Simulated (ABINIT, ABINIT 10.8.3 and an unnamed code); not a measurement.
# Do two plane-wave codes agree on Rb2H6Pt (Fm-3m)?

Aim: repeat a many-body step on Rb2H6Pt (Fm-3m) in a second program.

Main program and level: ABINIT 10.8.3 and the unnamed code; LDA and many-body steps on it, plane waves.

### Step 1. The structure

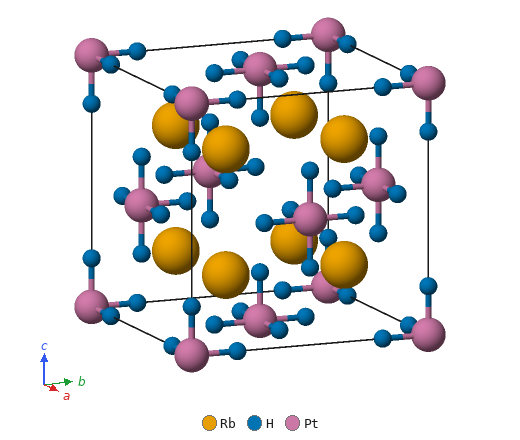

Start, viewed slightly off an axis; rubidium orange, hydrogen blue, platinum pink. This picture shows the conventional cell, with its axes. Some periodic images of atoms are drawn too.

The cell and positions are those that the Materials Project relaxed with its own functionals (PBE, PBE+U or r2SCAN), kept fixed. Spin-orbit coupling is left out unless a step names it.

### Step 2. Empty states on the mesh, 2×2×2 mesh, 298 bands

This step: ABINIT 10.8.3; DFT, LDA, plane waves, norm-conserving pseudopotentials.

The sums over transitions need many empty states on a uniform mesh; this step solves for them.

The input, run.abi:

```
acell 3*1.0 Angstrom
rprim 
  0.000000000000 4.260795920000 4.260795920000
  4.260795920000 0.000000000000 4.260795920000
  4.260795920000 4.260795920000 0.000000000000
ntypat 3
znucl 37 1 78
natom 9
typat 1 1 2 2 2 2 2 2 3
xred 
  0.750000000000 0.750000000000 0.750000000000
  0.250000000000 0.250000000000 0.250000000000
  0.807305340000 0.807305340000 0.192694660000
  0.192694660000 0.807305340000 0.192694660000
  0.807305340000 0.192694660000 0.192694660000
  0.192694660000 0.192694660000 0.807305340000
  0.807305340000 0.192694660000 0.807305340000
  0.192694660000 0.807305340000 0.807305340000
  0.000000000000 0.000000000000 0.000000000000
pp_dirpath "pseudos"
pseudos "Rb.upf, H.upf, Pt.upf"
ecut 34
ngkpt 2 2 2
nshiftk 1
shiftk 0 0 0
kptopt 1
chksymbreak 0
iscf -2
irdden 1
istwfk *1
nband 298
nbdbuf 26
tolwfr 1e-09
nstep 60
prtvol 0
indata_prefix "in"
outdata_prefix "out"
tmpdata_prefix "tmp"
```

On the command line:

```sh
> OMP_NUM_THREADS=1 mpirun -n 4 abinit run.abi > log
```

Numbers of over 12 decimals in the logs are rounded to 6 here.

What it wrote:

```text
.Version 10.8.3 of ABINIT. v10.8.2 released Aug 2026.

 Symmetries : space group Fm -3 m (#225); Bravais cF (face-center cubic)
[... echo of the input left out ...]
== DATASET  1 ==================================================================
-   mpi_nproc: 4, omp_nthreads: 1 (-1 if OMP is not activated)
-    --> not optimal distribution: autoparal keyword recommended in input file <--

--- !DatasetInfo
iteration_state: {dtset: 1, }
dimensions: {natom: 9, nkpt: 3, mband: 298, nsppol: 1, nspinor: 1, nspden: 1, mpw: 9922, }
cutoff_energies: {ecut:  34.0, pawecutdg:  -1.0, }
[...]
2.82418    2.86411    2.86411    2.86411    2.86708    2.86708    2.86708    2.89614
   2.89615    2.89617    2.90561    2.90565    2.90809    2.90813    2.90821    2.92290
   2.95197    2.95789
 prteigrs : prtvol=0 or 1, do not print more k-points.

== END DATASET(S) ==============================================================
================================================================================

 -outvars: echo values of variables after computation  --------
            nband         298
             nkpt           3
          spgroup         225
 [... the other variables as echoed above ...]

 Calculation completed.
```

Run time: 3.1 min. Hardware: 4 MPI ranks of Arm Neoverse V2, shared host; peak memory 0.55 GiB.

Numbers from this step:

```yaml
gap: 3.783 eV
k_of_the_valence_top: 0.5, 0.5, 0
k_of_the_conduction_bottom: 0.5, 0.5, 0
least_direct_gap: 3.783 eV
k_points_computed: 3
lowest_point_of_the_top_converged_band_above_the_valence_top: 76.8463 eV
```

On this mesh the gap is 3.783 eV.

The density comes from a self-consistent run that is not shown.

### Step 3. Screening, 2×2×2 mesh, 123 bands, screening to 114.3 eV

The RPA dielectric matrix is built and inverted for each q.

This step: RPA screening on LDA, plane waves, norm-conserving pseudopotentials.

run.abi, as its differences from that of step 2:

```diff
@@ -27,10 +27,11 @@
 chksymbreak 0
-iscf -2
-irdden 1
 istwfk *1
-nband 298
-nbdbuf 26
-tolwfr 1e-09
-nstep 60
-prtvol 0
+occopt 1
+irdwfk 1
+optdriver 3
+nband 123
+ecuteps 4.2
+inclvkb 2
+awtr 1
+symchi 1
 indata_prefix "in"
```

What it wrote:

```text
.Version 10.8.3 of ABINIT. v10.8.2 released Aug 2026.

 Symmetries : space group Fm -3 m (#225); Bravais cF (face-center cubic)
[... echo of the input left out ...]
== DATASET  1 ==================================================================
-   mpi_nproc: 4, omp_nthreads: 1 (-1 if OMP is not activated)

--- !DatasetInfo
iteration_state: {dtset: 1, }
dimensions: {natom: 9, nkpt: 3, mband: 123, nsppol: 1, nspinor: 1, nspden: 1, mpw: 9922, }
cutoff_energies: {ecut:  34.0, pawecutdg:  -1.0, }
electrons: {nelect:   4.20000000E+01, charge:   0.00000000E+00, occopt:   1.00000000E+00, tsmear:   1.00000000E-02, }

 SCREENING: Calculation of the susceptibility and dielectric matrices

 Based on a program developped by R.W. Godby, V. Olevano, G. Onida, and L. Reining.
 Incorporated in ABINIT by V. Olevano, G.-M. Rignanese, and M. Torrent.
.Using double precision arithmetic ; gwpc =  8

[... cell and pseudopotentials left out ...]
--------------------------------------------------------------------------------

 ==== K-mesh for the wavefunctions ====
 Number of points in the irreducible wedge :     3
[... list of points left out ...]
 Together with 48 symmetry operations and time-reversal symmetry
 yields     8 points in the full Brillouin Zone.

 ==== Q-mesh for the screening function ====
 Number of points in the irreducible wedge :     3
[... list of points left out ...]
 Together with 48 symmetry operations and time-reversal symmetry
 yields     8 points in the full Brillouin Zone.

 setmesh: FFT mesh size selected  =    40x   40x   40
          total number of points  =        64000

 vcoul_init : cutoff-mode = AUXILIARY_FUNCTION
 q-points for optical limit:   1
     1)      0.000010    0.000020    0.000030

- screening: taking advantage of time-reversal symmetry
- Maximum band index for partially occupied states nbvw = 21
- Remaining bands to be divided among processors   nbcw = 102
- Number of bands treated by each node ~25

 Number of electrons calculated from density =   42.0000; Expected =   42.0000
 average of density, n =  0.040230
 r_s =    1.8105
 omega_plasma =   19.3478 [eV]

 calculating chi0 at frequencies [eV] :
  1    0.000000E+00    0.000000E+00
  2    0.000000E+00    1.934777E+01

--------------------------------------------------------------------------------
  q-point number  1        q = ( 0.000000, 0.000000, 0.000000) [r.l.u.]
--------------------------------------------------------------------------------
[... chi0 elements left out ...]
 For q-point:  0.000010 0.000020 0.000030
  dielectric constant =   2.8065
  dielectric constant without local fields =   3.6238

  Average fulfillment of the sum rule on Im[epsilon] for q-point    1 :     63.81  [%]
[... wings left out ...]
  q-point number  2        q = ( 0.500000, 0.000000, 0.000000) [r.l.u.]
--------------------------------------------------------------------------------
[... chi0 elements left out ...]
  Average fulfillment of the sum rule on Im[epsilon] for q-point    2 :     70.81  [%]

 [... 1 further q-points ...]
```

Run time: 24 s. Hardware: 4 MPI ranks; peak memory 1.7 GiB; 97 s of CPU time.

Numbers from this step:

```yaml
eps_infinity_with_local_fields_on_this_mesh_along_the_program_s_q_direction: 2.807
the_same_without_local_fields: 3.624
plasma_frequency: 19.35 eV
plane_waves_in_the_screening_matrix: 411
```

Local fields lower ε∞ by 23 %. On a Γ-centred mesh this coarse the value itself is usually too large, while a short band sum pulls it down.

### Step 4. ABINIT, norm-conserving, Godby-Needs plasmon pole

The self-energy is evaluated for the states that the input lists, and the levels follow from it, in one-shot runs by the linearised quasiparticle equation.

This step: G0W0 on LDA, plane waves, norm-conserving pseudopotentials.

run.abi, as its differences from that of step 3:

```diff
@@ -30,8 +30,17 @@
 irdwfk 1
-optdriver 3
+optdriver 4
 nband 123
+gwcalctyp 0
+ecutsigx 34
+symsigma 1
+nkptgw 2
+kptgw 
+  0.5000000000 0.5000000000 0.0000000000
+  0.0000000000 0.0000000000 0.0000000000
+bdgw 
+  20 23
+  19 24
 ecuteps 4.2
-inclvkb 2
-awtr 1
-symchi 1
+irdscr 1
+ppmodel 1
 indata_prefix "in"
```

What it wrote:

```text
.Version 10.8.3 of ABINIT. v10.8.2 released Aug 2026.

 Symmetries : space group Fm -3 m (#225); Bravais cF (face-center cubic)
[... echo of the input left out ...]
== DATASET  1 ==================================================================
-   mpi_nproc: 4, omp_nthreads: 1 (-1 if OMP is not activated)

--- !DatasetInfo
iteration_state: {dtset: 1, }
dimensions: {natom: 9, nkpt: 3, mband: 123, nsppol: 1, nspinor: 1, nspden: 1, mpw: 9922, }
cutoff_energies: {ecut:  34.0, pawecutdg:  -1.0, }
electrons: {nelect:   4.20000000E+01, charge:   0.00000000E+00, occopt:   1.00000000E+00, tsmear:   1.00000000E-02, }

 SIGMA: Calculation of the GW corrections

 Based on a program developped by R.W. Godby, V. Olevano, G. Onida, and L. Reining.
 Incorporated in ABINIT by V. Olevano, G.-M. Rignanese, and M. Torrent.
.Using double precision arithmetic ; gwpc =  8

[... cell and pseudopotentials left out ...]
--------------------------------------------------------------------------------

 ==== K-mesh for the wavefunctions ====
 Number of points in the irreducible wedge :     3
[... list of points left out ...]
 Together with 48 symmetry operations and time-reversal symmetry
 yields     8 points in the full Brillouin Zone.

 ==== Q-mesh for screening function ====
 Number of points in the irreducible wedge :     3
[... list of points left out ...]
 Together with 48 symmetry operations and time-reversal symmetry
 yields     8 points in the full Brillouin Zone.

 vcoul_init : cutoff-mode = AUXILIARY_FUNCTION
 q-points for optical limit:   1
     1)      0.000010    0.000020    0.000030
 setmesh: FFT mesh size selected  =    60x   60x   60
          total number of points  =       216000

 Number of electrons calculated from density =   42.0000; Expected =   42.0000
 average of density, n =  0.040230
 r_s =    1.8105
 omega_plasma =   19.3478 [eV]

 === KS Band Gaps ===
  >>>> For spin  1
   Minimum direct gap =   3.7827 [eV], located at k-point      :   0.5000  0.5000  0.0000
   Fundamental gap    =   3.7827 [eV], Top of valence bands at :   0.5000  0.5000  0.0000
                                       Bottom of conduction at :   0.5000  0.5000  0.0000
 SIGMA fundamental parameters:
 PLASMON POLE MODEL  1
 number of plane-waves for SigmaX                 9841
 number of plane-waves for SigmaC and W            411
 number of plane-waves for wavefunctions          9841
 number of bands                                   123
 number of independent spin polarizations            1
 number of spinorial components                      1
 number of k-points in IBZ                           3
 number of q-points in IBZ                           3
 number of symmetry operations                      48
 number of k-points in BZ                            8
 number of q-points in BZ                            8
 number of frequencies for dSigma/dE                 9
 frequency step for dSigma/dE [eV]                0.25
 number of omega for Sigma on real axis              0
 max omega for Sigma on real axis  [eV]           0.00
 zcut for avoiding poles [eV]                     0.10

 EPSILON^-1 parameters (SCR file):
 dimension of the eps^-1 matrix on file            411
 dimension of the eps^-1 matrix used               411
 number of plane-waves for wavefunctions          9841
 number of bands                                   123
 number of q-points in IBZ                           3
 number of frequencies                               2
 number of real frequencies                          1
 number of imag frequencies                          1

 matrix elements of self-energy operator (all in [eV])

 Perturbative Calculation

--- !SelfEnergy_ee
iteration_state: {dtset: 1, }
kpoint     : [   0.500,    0.500,    0.000, ]
spin       : 1
KS_gap     :    3.783
QP_gap     :    6.099
Delta_QP_KS:    2.317
data: !SigmaeeData |
     Band     E0 <VxcDFT>   SigX SigC(E0)      Z dSigC/dE  Sig(E)    E-E0       E
       20  -0.977 -11.611 -14.610   1.813   0.823  -0.215 -12.587  -0.976  -1.954
       21  -0.977 -11.611 -14.610   1.813   0.823  -0.215 -12.587  -0.976  -1.954
       22   2.806  -9.494  -5.780  -2.150   0.857  -0.166  -8.154   1.340   4.146
       23   5.048  -8.812  -4.315  -2.669   0.859  -0.164  -7.241   1.570   6.619

--- !SelfEnergy_ee
iteration_state: {dtset: 1, }
kpoint     : [   0.000,    0.000,    0.000, ]
spin       : 1
KS_gap     :    4.861
QP_gap     :    7.072
Delta_QP_KS:    2.211
data: !SigmaeeData |
     Band     E0 <VxcDFT>   SigX SigC(E0)      Z dSigC/dE  Sig(E)    E-E0       E
       19  -1.289 -11.114 -14.098   1.793   0.823  -0.214 -12.095  -0.981  -2.269
       20  -1.289 -11.114 -14.098   1.793   0.823  -0.214 -12.095  -0.981  -2.269
       21  -1.289 -11.114 -14.098   1.793   0.823  -0.214 -12.095  -0.981  -2.269
       22   3.572  -7.278  -3.167  -2.691   0.866  -0.155  -6.047   1.230   4.802
       23   4.515 -11.621  -7.111  -2.353   0.848  -0.179  -9.792   1.829   6.344
       24   4.515 -11.621  -7.111  -2.353   0.848  -0.179  -9.792   1.829   6.344

== END DATASET(S) ==============================================================
================================================================================

 -outvars: echo values of variables after computation  --------
           etotal      0.0000000000E+00
            nband         123
             nkpt           3
          spgroup         225
 [... the other variables as echoed above ...]

 Calculation completed.
```

It took 12 s on 4 MPI ranks; peak memory 1.2 GiB.

Numbers from this step:

```yaml
g0w0_gap_on_the_points_computed: 6.1 eV
starting_gap_on_the_mesh: 3.783 eV
k_of_the_valence_top: 0.5, 0.5, 0
k_of_the_conduction_bottom: 0.5, 0.5, 0
z_at_the_valence_top: 0.823
z_at_the_conduction_bottom: 0.857
least_direct_g0w0_gap_on_the_computed_points: 6.1 eV
```

The gap on the mesh goes from 3.78 eV to 6.10 eV, a correction of +2.32 eV.

### Step 5. Screening, 2×2×2 mesh, 123 bands, screening to 114.3 eV

This step: RPA screening on LDA, plane waves, norm-conserving pseudopotentials.

run.abi, as its differences from that of step 4:

```diff
@@ -30,17 +30,14 @@
 irdwfk 1
-optdriver 4
+optdriver 3
 nband 123
-gwcalctyp 0
-ecutsigx 34
-symsigma 1
-nkptgw 2
-kptgw 
-  0.5000000000 0.5000000000 0.0000000000
-  0.0000000000 0.0000000000 0.0000000000
-bdgw 
-  20 23
-  19 24
 ecuteps 4.2
-irdscr 1
-ppmodel 1
+inclvkb 2
+awtr 1
+symchi 1
+gwcalctyp 2
+nfreqre 16
+freqremax 40 eV
+nfreqim 8
+spmeth 1
+nomegasf 120
 indata_prefix "in"
```

What it wrote:

```text
.Version 10.8.3 of ABINIT. v10.8.2 released Aug 2026.

 Symmetries : space group Fm -3 m (#225); Bravais cF (face-center cubic)
[... echo of the input left out ...]
== DATASET  1 ==================================================================
-   mpi_nproc: 4, omp_nthreads: 1 (-1 if OMP is not activated)

--- !DatasetInfo
iteration_state: {dtset: 1, }
dimensions: {natom: 9, nkpt: 3, mband: 123, nsppol: 1, nspinor: 1, nspden: 1, mpw: 9922, }
cutoff_energies: {ecut:  34.0, pawecutdg:  -1.0, }
electrons: {nelect:   4.20000000E+01, charge:   0.00000000E+00, occopt:   1.00000000E+00, tsmear:   1.00000000E-02, }

 SCREENING: Calculation of the susceptibility and dielectric matrices

 Based on a program developped by R.W. Godby, V. Olevano, G. Onida, and L. Reining.
 Incorporated in ABINIT by V. Olevano, G.-M. Rignanese, and M. Torrent.
.Using double precision arithmetic ; gwpc =  8

[... cell and pseudopotentials left out ...]
--------------------------------------------------------------------------------

 ==== K-mesh for the wavefunctions ====
 Number of points in the irreducible wedge :     3
[... list of points left out ...]
 Together with 48 symmetry operations and time-reversal symmetry
 yields     8 points in the full Brillouin Zone.

 ==== Q-mesh for the screening function ====
 Number of points in the irreducible wedge :     3
[... list of points left out ...]
 Together with 48 symmetry operations and time-reversal symmetry
 yields     8 points in the full Brillouin Zone.

 setmesh: FFT mesh size selected  =    40x   40x   40
          total number of points  =        64000

 vcoul_init : cutoff-mode = AUXILIARY_FUNCTION
 q-points for optical limit:   1
     1)      0.000010    0.000020    0.000030

- screening: taking advantage of time-reversal symmetry
- Maximum band index for partially occupied states nbvw = 21
- Remaining bands to be divided among processors   nbcw = 102
- Number of bands treated by each node ~25

 Number of electrons calculated from density =   42.0000; Expected =   42.0000
 average of density, n =  0.040230
 r_s =    1.8105
 omega_plasma =   19.3478 [eV]

 calculating chi0 at frequencies [eV] :
  1    0.000000E+00    0.000000E+00
  2    2.666667E+00    0.000000E+00
  3    5.333333E+00    0.000000E+00
[...]
23    0.000000E+00    4.927540E+01
 24    0.000000E+00    6.938029E+01

--------------------------------------------------------------------------------
  q-point number  1        q = ( 0.000000, 0.000000, 0.000000) [r.l.u.]
--------------------------------------------------------------------------------
[... chi0 elements left out ...]
  [... further frequencies ...]

 No. of calculated frequencies >  15, stop printing
 For q-point:  0.000010 0.000020 0.000030
  dielectric constant =   2.8264
  dielectric constant without local fields =   3.6605

  Average fulfillment of the sum rule on Im[epsilon] for q-point    1 :     63.82  [%]
[... wings left out ...]
  q-point number  2        q = ( 0.500000, 0.000000, 0.000000) [r.l.u.]
--------------------------------------------------------------------------------
[... chi0 elements left out ...]
  [... further frequencies ...]

 No. of calculated frequencies >  15, stop printing
  Average fulfillment of the sum rule on Im[epsilon] for q-point    2 :     70.82  [%]

 [... 1 further q-points ...]
```

Run time: 33 s. Hardware: 4 MPI ranks; peak memory 2.9 GiB; 2.2 min of CPU time.

This step gave:

| Quantity | Value |
| --- | --- |
| ε∞ with local fields, on this mesh, along the program's q direction | 2.826 |
| the same without local fields | 3.660 |
| plasma frequency | 19.35 eV |
| plane waves in the screening matrix | 411 |

[end of part 1 of 3]

[Paths, hosts, dates, memory and timing lines, banners, echoed tables and standing remarks are left out of the program output.]

[Logs are printed without paths, hosts, clocks, repeated set-up lines and the standing remarks that a program may print on its own settings, such as how far it seeks lower states.]

[Runs of the session that timed out or met a known fault of the program may be left out.]

[Hosts, paths, dates, database ids (printed as entryN), source tags and the programs' standing remarks are cut or masked in the printed files.]

[G0W0 gaps are taken among the corrected bands and points alone; a level outside them can change the order at an edge.]

[Where the unnamed code stands beside ABINIT at settings called matched, ABINIT's density can come from a denser mesh and the files from another edition; pairs whose starting gaps differed by over 0.03 eV were left out, so agreement reads better than it is.]
